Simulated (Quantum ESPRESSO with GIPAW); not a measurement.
# Chemical-shift anisotropy of ¹⁹F in KY₃F₁₀

KY₃F₁₀ in the cubic space group Fm3̄m. Shieldings were computed by the GIPAW method with PBEsol in Quantum ESPRESSO, with the atoms as given. Shifts (zero: CFCl₃) follow from the shieldings by a line fitted to 14 measured values of other solids, which scatter about it by 7.1 ppm. The plot shows what one of the F sites, F(1), would give in a powder that doesn't spin, from the shielding tensor alone; couplings to other nuclei are left out, and 6.3 ppm of broadening is added. The tensor is scaled by the slope of the line, as the shift is.

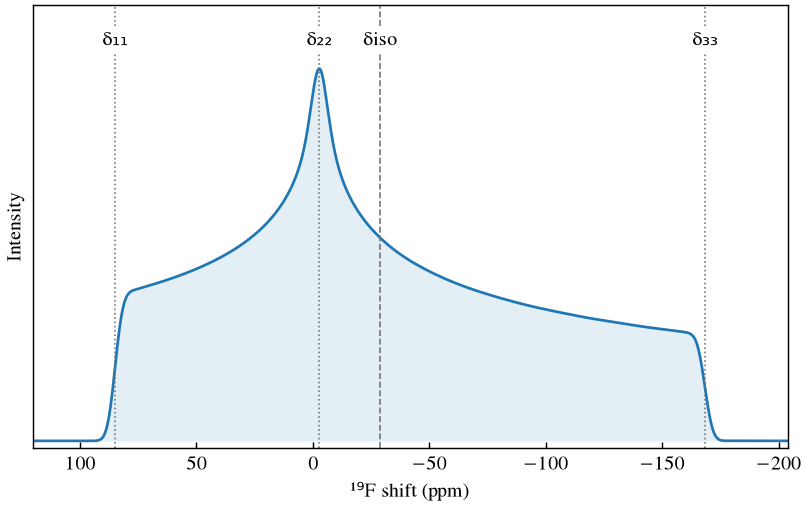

F(1) has two Y and two K at 2.20 to 3.20 Å. The pattern's two ends give δ₁₁ = 84.9 ppm and δ₃₃ = −168.4 ppm, its peak δ₂₂ = −2.8 ppm. The span is 253.3 ppm. Fast spinning at the magic angle would gather all this into one line at the mean, −28.8 ppm.

The run (Quantum ESPRESSO's gipaw.x, NMR shieldings, PBEsol, KY3F10, 28 atoms, k-mesh 2×2×2, cutoff 55 Ry) took 26 min on 4 MPI ranks of Arm Neoverse V1, shared host. The earlier runs whose files it reads are not counted.

[This study's Quantum ESPRESSO runs used a patched development version (8.0dev).]
